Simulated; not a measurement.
# YCr₂Si₂: which moments are parallel?

YCr₂Si₂, tetragonal, space group I4/mmm (No. 139). Collinear spins, PBEsol. Arrows show the moments; their direction in space is only a way to draw them. Other atoms are drawn small. Thin lines mark a cell that repeats in the calculation.

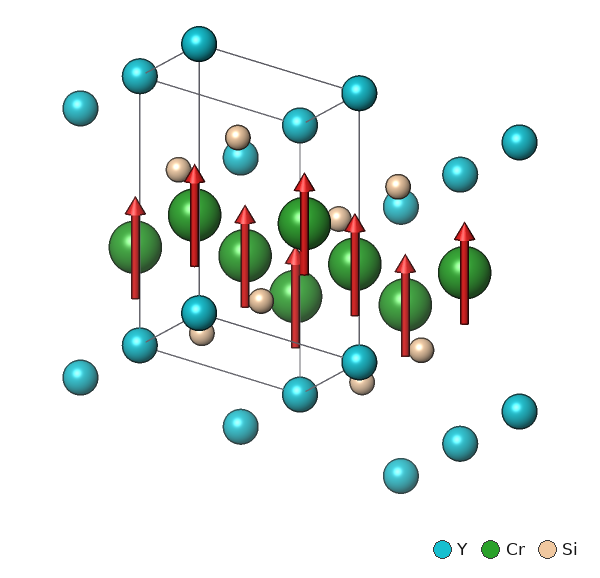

The Cr atoms carry 0.56 μB each, as the program attributes them to the atoms. All Cr moments point the same way: the order is ferromagnetic. One run doesn't tell whether another order has a lower energy.

Cost of the run (SCF, PBEsol, spin-polarised, YCr2Si2, 5 atoms, k-mesh 14×14×14, cutoff 420 eV): 34 s of wall time on 4 threads of Arm Neoverse V1, shared host.
